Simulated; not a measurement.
# Relaxation around an S vacancy in Li₉S₃N

An S vacancy in Li₉S₃N, a crystal with space group Pm3̄m: neutral, in a supercell of 155 atoms. The atoms were relaxed with PBEsol.

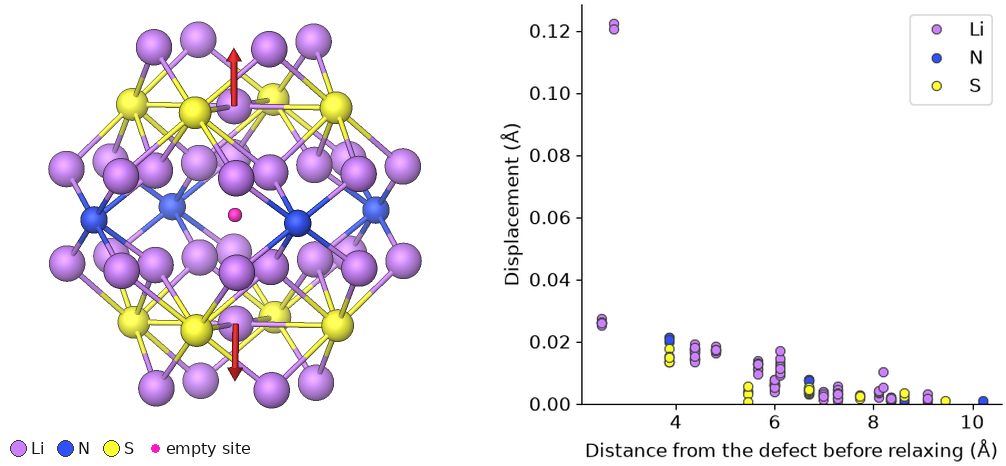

Left: the surroundings of the defect before relaxing, with arrows 12 times as long as the displacements. Right: how far each atom moves.

The nearest neighbours of the empty site are ten Li. Their distance from it grows from 2.53 to 2.55 Å on average. The largest displacement is 0.12 Å; beyond 5.5 Å, half the shortest distance between a defect and its periodic image, no atom moves by more than 0.02 Å.

Measured cost: 1.7 min on 4 threads of Arm Neoverse V1, shared host (relaxation of atoms, PBEsol, Li108S35N12, 155 atoms, k-mesh 1×1×1, cutoff 420 eV).
